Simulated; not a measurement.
# Structure of Ti₆O

Ti₆O in the trigonal space group P3̄1c, a = 4.998 Å and c = 9.264 Å. The picture shows the structure after relaxing cell and atoms with LDA.

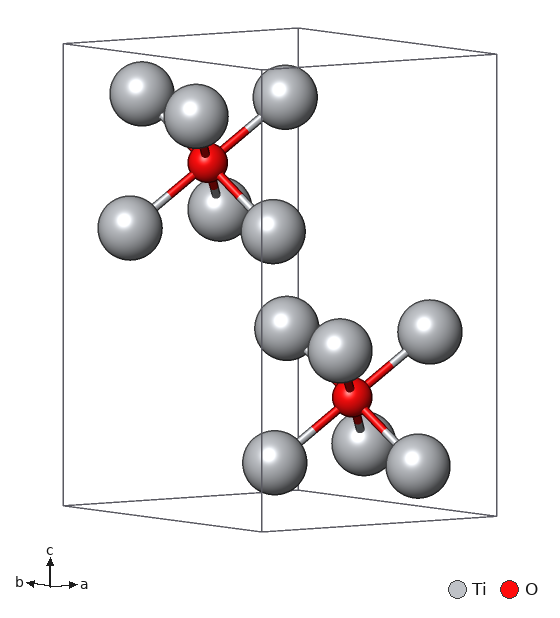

The frame is the conventional cell.

Each Ti has one O neighbour, 2.04 Å away. Each O is bound to six Ti. The bonds drawn end within small groups of atoms, which aren't bound to one another.

With 2 formula units in a cell of 200.4 Å³ the density is 5.03 g/cm³. Whether Ti₆O takes this structure at room conditions isn't tested here.

Cost of the run (cell relaxation, LDA, Ti6O, 14 atoms, k-mesh 9×9×4, cutoff 420 eV): 85 s of wall time on 4 threads of Arm Neoverse V2, shared host.
